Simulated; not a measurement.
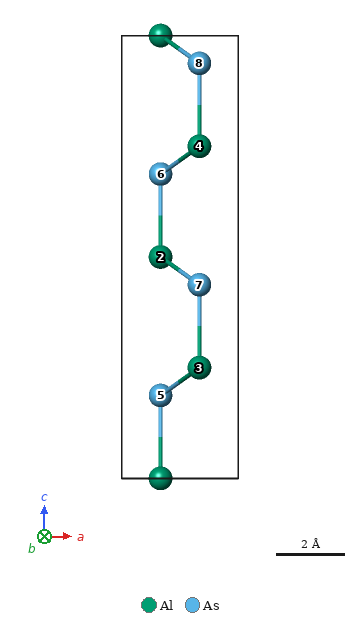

Figure 1. The structure as given in the input (ball-and-stick view of the cell of the calculation, along the b axis; atoms are numbered from 1 in the order of the input). An atom can appear more than once, as a periodic image. Near neighbours in the periodic cell (some may lie outside the picture): Al has 4 As at 2.45 to 2.46 Å; As has 4 Al at 2.45 to 2.46 Å.

## Run report: AlAs, single-point calculation

The run: single-point calculation of AlAs (P6₃mc, 8 atoms in the cell). Method and program: DFT PBEsol, scalar-relativistic, plane waves, PAW, PAW set soft_1, no spin polarisation.

The structure derives from a Materials Project entry. Figures and captions count atoms from 1; the log counts them from 0 in places.

Log:
```
Warning: [file] the record states the generating functional pbe (its physics header spells it `PBE`), which answers neither for hamiltonian.xc's functional nor for the pbesol family's — results may be inconsistent (PPs are generated against a specific XC)
Warning: [file] the record states the generating functional pbe (its physics header spells it `PBE`), which answers neither for hamiltonian.xc's functional nor for the pbesol family's — results may be inconsistent (PPs are generated against a specific XC)
Engine: dft, aarch64-unknown-linux-gnu
Pseudopotentials: kind: paw
Pseudopotential: Al, paw, valence charge 3, recommended cutoff 420 eV (normal), [file]
Pseudopotential: As, paw, valence charge 15, recommended cutoff 420 eV (normal), [file]
Functional definition: PBEsol
  exchange = pbesol_x
  correlation = pbesol_c
Crystal: 8 atoms, lattice volume = 182.646 Å³
Basis set: ecut = 420 eV, 3583 PW (Γ), exchange–correlation on 54×54×180 points (8 copies of the dense FFT grid, shifted against one another)
Bands: 44, of which v1, the nominal top of the filled ones, is band 36 counted from 1 (35 counted from 0)
Symmetry: 24 space group operations
Space group: P63mc (ITA 186), of the structure as read, at distance tolerance 5.7e-5 Å
k-points: 24 of 162
Non-local potential: Al, projectors of the file, l = 0: 2, l = 1: 2, l = 2: 1
Non-local potential: As, projectors of the file, l = 0: 2, l = 1: 2, l = 2: 3, l = 3: 1
PAW form: soft (Blöchl's): semilocal exchange-correlation on the pseudo side does not see the compensation charge
PAW frozen core: Al, regenerated for the run's functional, and the local potential with it (the file was generated under x = pbe(κ = 0.804, μ = 0.2195149727645171), c = pbe(β = 0.06672455060314922))
PAW frozen core: As, regenerated for the run's functional, and the local potential with it (the file was generated under x = pbe(κ = 0.804, μ = 0.2195149727645171), c = pbe(β = 0.06672455060314922))
PAW one-centre angular grid: Al, 110 points (default); XC on 64 Gauss nodes
PAW one-centre angular grid: As, 590 points (default); XC on 64 Gauss nodes
Initial density: superposition of atomic densities (chi_scale 0.1, normalization cell, long waves kept (reshape's long-wave potential 0.00 eV rms))
Initial wavefunctions: pseudopotential atomic-orbital guess
Functional: x = pbesol(κ = 0.804, μ = 0.12345679012345678), c = pbesol(β = 0.046)
SCF iter   1: F=—  HF=-21354.498972 eV  |F-HF|=—  |Δ(HF+E_count)|=         —  Δρ=3.62e-2  dr2=2.69e0  ethr=3.10e-3  ⟨swp⟩=7.0  Hψ=4369  notcnv=0
preconditioner: auto → Resta (q_TF=auto, 2.336 Å⁻¹)  ε∞=4.3  [insulator: Δε(μ)=2.024 eV  Ē_g=8.572 eV  σ=0.050 eV  W_gap=1.00  n_scr=50 (ndim 8)  ℏωp=15.5 eV  f_vac=0.000  D(μ)=0.00/eV (n_scr^D=0)  ε∞_Penn≈4.3]
SCF iter   2: F=—  HF=-21353.998134 eV  |F-HF|=—  |Δ(HF+E_count)|=   5.01e-1  Δρ=2.11e-2  dr2=8.67e-1  ethr=3.10e-3  ⟨swp⟩=1.5  Hψ=1269  notcnv=0  defer=8
SCF iter   3: F=—  HF=-21353.779512 eV  |F-HF|=—  |Δ(HF+E_count)|=   2.19e-1  Δρ=2.71e-3  dr2=1.75e-2  ethr=1.20e-3  ⟨swp⟩=3.0  Hψ=1974  notcnv=0  defer=69
SCF iter   4: F=—  HF=-21353.765051 eV  |F-HF|=—  |Δ(HF+E_count)|=   1.45e-2  Δρ=1.56e-3  dr2=5.00e-3  ethr=2.43e-5  ⟨swp⟩=2.0  Hψ=1975  notcnv=0  defer=69
SCF iter   5: F=—  HF=-21353.767992 eV  |F-HF|=—  |Δ(HF+E_count)|=   2.94e-3  Δρ=3.21e-4  dr2=3.21e-4  ethr=6.94e-6  ⟨swp⟩=2.0  Hψ=1222  notcnv=0  defer=69
SCF iter   6: F=—  HF=-21353.768327 eV  |F-HF|=—  |Δ(HF+E_count)|=   3.35e-4  Δρ=7.38e-5  dr2=9.97e-6  ethr=4.46e-7  ⟨swp⟩=2.0  Hψ=1851  notcnv=0  defer=69
SCF iter   7: F=—  HF=-21353.768287 eV  |F-HF|=—  |Δ(HF+E_count)|=   4.01e-5  Δρ=9.97e-6  dr2=2.12e-7  ethr=1.38e-8  ⟨swp⟩=2.0  Hψ=1920  notcnv=0  defer=69
SCF iter   8: F=-21353.768287 eV  HF=-21353.768287 eV  |F-HF|=7.06e-9  |Δ(HF+E_count)|=   3.29e-7  Δρ=2.14e-6  dr2=1.18e-8  ethr=1.39e-10  ⟨swp⟩=14.8  Hψ=7142  notcnv=0
SCF 1 converged in 8 iterations: F = -21353.768287 eV  dr2 = 1.18e-8
  greatest PAW one-centre occupation: 0.999 electrons in one spin orbital (limit 2), on the As atom at site 5 (counted from 0), in its partial waves of l = 2
```

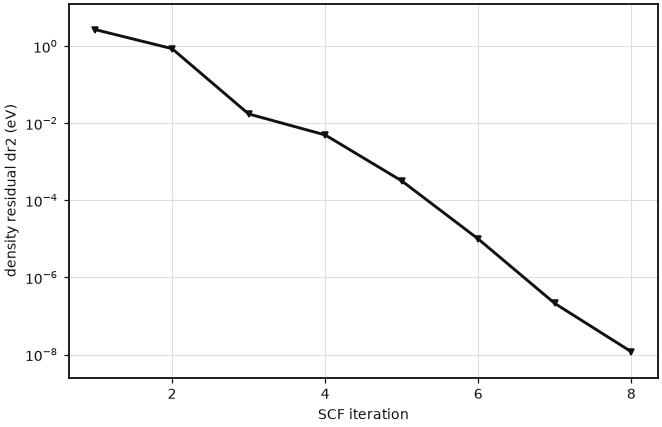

Figure 2. Convergence of the self-consistent field: density residual dr2 against the SCF iteration. The residual falls at every step.

```
SCF converged after 8 iterations
Free energy (F): -21353.768287 eV
Harris-Foulkes:  -21353.768287 eV  (|F-HF|=7.06e-9)
Internal energy: -21353.768287 eV  (E = F + TS)
E sigma→0 (E₀):  -21353.768287 eV
Fermi energy:    6.891621 eV
--- Per-component energies (eV) ---
  E_band       = -1097.544596
  E_kinetic    = 482.741995
  E_local      = -9553.541126  (includes V_loc(G=0)·N_el)
  E_nonlocal   = -1527.276718
  E_hartree    = 5190.434851
  E_xc         = -429.388393
  E_vxc        = -412.245632  (∫ρ·V_xc dr)
  E_paw        = -9712.214946  (= ΣΔE_a)
  E_vpaw       = -468.096012  (= ΣTr[D̂ρ^β])
  E_aug_tail   = -0.000027  (compensation charges beyond the density's cutoff)
  E_ewald      = -5808.466199
  E_core_change = 3.942277  (= ΣΔE_core)
  E_smearing   = -0.000000  (= −TS)
  E_closure    = -0.000000  (closes the sum)
  Σ components = -21353.768287   (vs F -21353.768287, Δ=0.00e0)
--- Forces (eV/Å), atoms counted from 1 ---
  atom   1  Al    -0.00000000    -0.00000000     0.00144999
  atom   2  Al    -0.00000000    -0.00000000     0.00144999
  atom   3  Al     0.00000000    -0.00000000     0.00144999
  atom   4  Al     0.00000000    -0.00000000     0.00144999
  atom   5  As     0.00000000    -0.00000000    -0.00145539
  atom   6  As     0.00000000    -0.00000000    -0.00145539
  atom   7  As     0.00000000     0.00000000    -0.00145539
  atom   8  As     0.00000000     0.00000000    -0.00145539
  max |Σ_I F_I| component: 2.16e-5 eV/Å
--- Stress (GPa, compression-positive) ---
        0.011452       0.000000      -0.000000
       -0.000000       0.011452       0.000000
       -0.000000       0.000000      -0.006247
  P = ⅓ Tr σ = 0.0056 GPa (0.056 kbar)
--- Band table (eV; the first three rows and the last of 24) ---
  k-point 0: bands = ["-28.4699", "-28.4697", "-28.4697", "-28.4696", "-28.4675", "-28.4675", "-28.4672", "-28.4672", "-28.4672", "-28.4672", "-28.4670", "-28.4670", "-28.4579", "-28.4579", "-28.4576", "-28.4576", "-28.4576", "-28.4576", "-28.4573", "-28.4573", "-5.9153", "-5.3433", "-5.3433", "-4.5120", "0.3698", "2.5245", "2.5245", "5.0733", "5.0733", "5.5047", "5.5047", "5.5047", "5.5047", "5.9158", "6.0425", "6.0425", "7.7623", "7.9704", "8.5328", "8.5328", "9.9974", "9.9974", "10.4432", "10.5704"]
  k-point 1: bands = ["-28.4698", "-28.4698", "-28.4696", "-28.4696", "-28.4674", "-28.4674", "-28.4674", "-28.4674", "-28.4670", "-28.4670", "-28.4670", "-28.4670", "-28.4578", "-28.4578", "-28.4578", "-28.4578", "-28.4573", "-28.4573", "-28.4573", "-28.4573", "-5.7636", "-5.7636", "-4.8009", "-4.8009", "0.9960", "0.9960", "4.4682", "4.4682", "5.1914", "5.1914", "5.1914", "5.1914", "5.8703", "5.8703", "5.8703", "5.8703", "7.9682", "7.9682", "8.9252", "8.9252", "10.1344", "10.1344", "10.1344", "10.1344"]
  k-point 2: bands = ["-28.4698", "-28.4696", "-28.4696", "-28.4695", "-28.4675", "-28.4674", "-28.4672", "-28.4672", "-28.4671", "-28.4671", "-28.4670", "-28.4669", "-28.4579", "-28.4578", "-28.4576", "-28.4576", "-28.4575", "-28.4575", "-28.4573", "-28.4572", "-5.8081", "-5.2454", "-5.2454", "-4.4354", "0.4665", "2.4824", "2.4824", "4.1871", "4.8222", "4.8222", "4.8528", "5.0738", "5.3209", "5.3209", "5.8007", "5.9313", "8.4872", "8.7131", "9.1499", "9.1499", "9.8699", "10.2679", "10.2903", "10.2903"]
  k-point 23: bands = ["-28.4690", "-28.4690", "-28.4690", "-28.4690", "-28.4671", "-28.4671", "-28.4670", "-28.4670", "-28.4670", "-28.4670", "-28.4666", "-28.4666", "-28.4576", "-28.4576", "-28.4573", "-28.4573", "-28.4573", "-28.4573", "-28.4571", "-28.4571", "-4.0935", "-4.0935", "-4.0935", "-4.0935", "0.8996", "0.8996", "0.8996", "0.8996", "2.1129", "2.1129", "3.2098", "3.2098", "4.0325", "4.0325", "4.0325", "4.0325", "8.8526", "8.8526", "9.8680", "9.8680", "9.8680", "9.8680", "12.0138", "12.0138"]
```

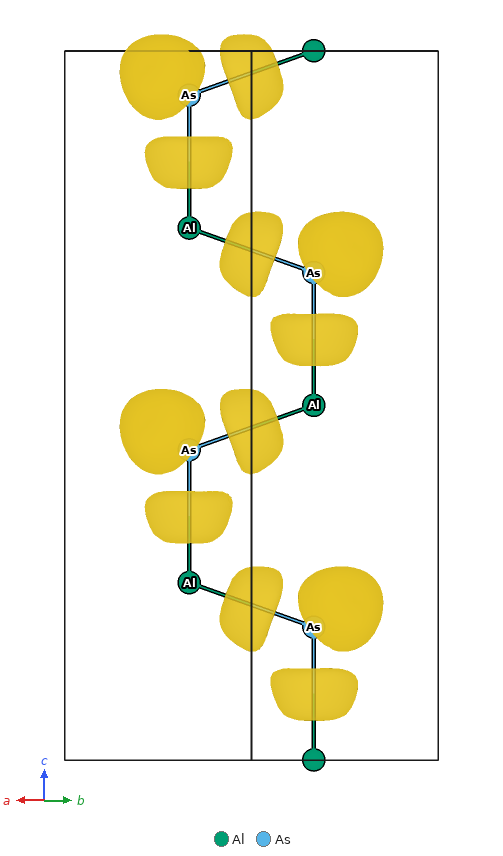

Figure 3. Isosurface of the ELF at 0.7 (yellow), seen along [110]. Core shells and regions of very low density are left out. Sticks mark near contacts. The outline is the calculation cell. The ELF exceeds this value in 16 regions between bonded Al–As atoms (shared pairs), counted in one cell of 8 atoms.  Values along the shortest contacts: Al–As (2.45 Å): the ELF peaks at about 0.90 between the atoms, as expected for localised, shared-pair bonding. Core electrons are frozen (PAW), so the fields are smoothed inside the atomic spheres.

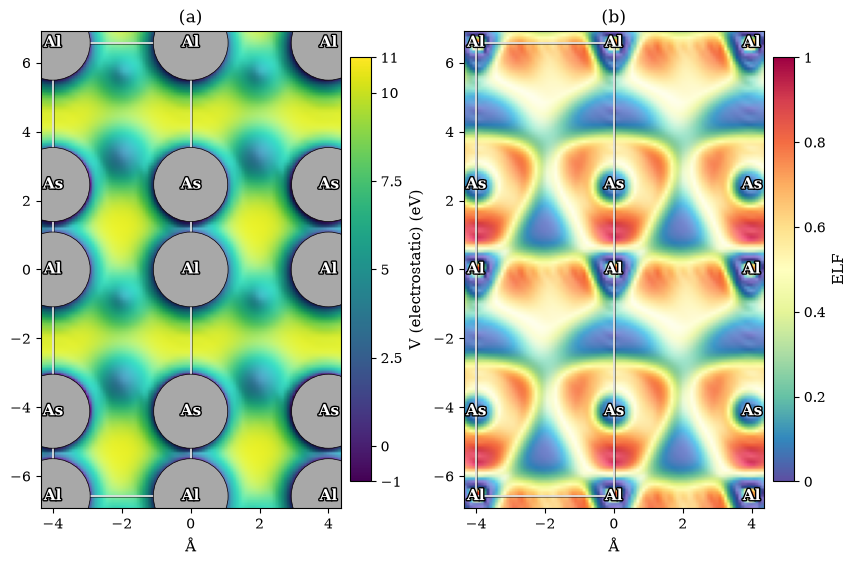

Figure 4. (a) electrostatic potential energy of an electron; (b) ELF on the (010) plane of the calculation cell. Grey discs, where drawn, cover atomic cores. The section cuts through Al and As sites. Al–As (2.46 Å): the ELF is about 0.90 at the midpoint. Outside the cores the potential energy rises away from the atoms and is highest about 2.3 Å from the nearest atoms; outside the discs it spans about 11 eV, and its zero is arbitrary.

The run was set up as follows.

The input:
```yaml
crystal:
  lattice:
    - [4.0033406355, 0.0, 0.0]
    - [-2.0016703177, 3.4669946903, 0.0]
    - [0.0, 0.0, 13.159371357]
  atoms:
    - { symbol: Al, position: [0.3333333333, 0.6666666667, 0.0003670014] }
    - { symbol: Al, position: [0.3333333333, 0.6666666667, 0.5003670014] }
    - { symbol: Al, position: [0.6666666667, 0.3333333333, 0.2503670014] }
    - { symbol: Al, position: [0.6666666667, 0.3333333333, 0.7503670014] }
    - { symbol: As, position: [0.3333333333, 0.6666666667, 0.1876329986] }
    - { symbol: As, position: [0.3333333333, 0.6666666667, 0.6876329986] }
    - { symbol: As, position: [0.6666666667, 0.3333333333, 0.4376329986] }
    - { symbol: As, position: [0.6666666667, 0.3333333333, 0.9376329986] }
basis:
  ecutwfc: 420
kpoints:
  mp_grid: { grid: [9, 9, 2] }
hamiltonian:
  xc: pbesol
  pseudopotentials: { kind: paw, paw: { folder: soft_1 } }
scf:
  occupations: { method: gaussian, width: 0.05 }
output:
  forces: true
  stress: true
  eigenvalues: true
  write_density: true
  write_potential: true
  elf: true
  volumetric_format: npy
```

Command:
```bash
dft run input.yaml --threads 2 --pin off --max-ram 4096MiB --backend cpu --events-out ev --progress --plain --runs-dir out
```

Summary:

- outcome: converged
- space group (tolerance 0.01 Å): P6₃mc (186)
- electrons treated: 72
- free energy: −21353.7683 eV
- Fermi energy: 6.892 eV
- gap on the k-point mesh: 1.70 eV
- pressure: 0.01 GPa
- largest force (length of the vector): 0.001 eV/Å
- hardware: 2 threads of Arm Neoverse N1, 98 GiB of memory available, shared host
- wall time: 19 s (CPU time 36 s)
- peak memory: 0.46 GiB

Remarks:

The program warns: the PAW datasets were made with another functional.
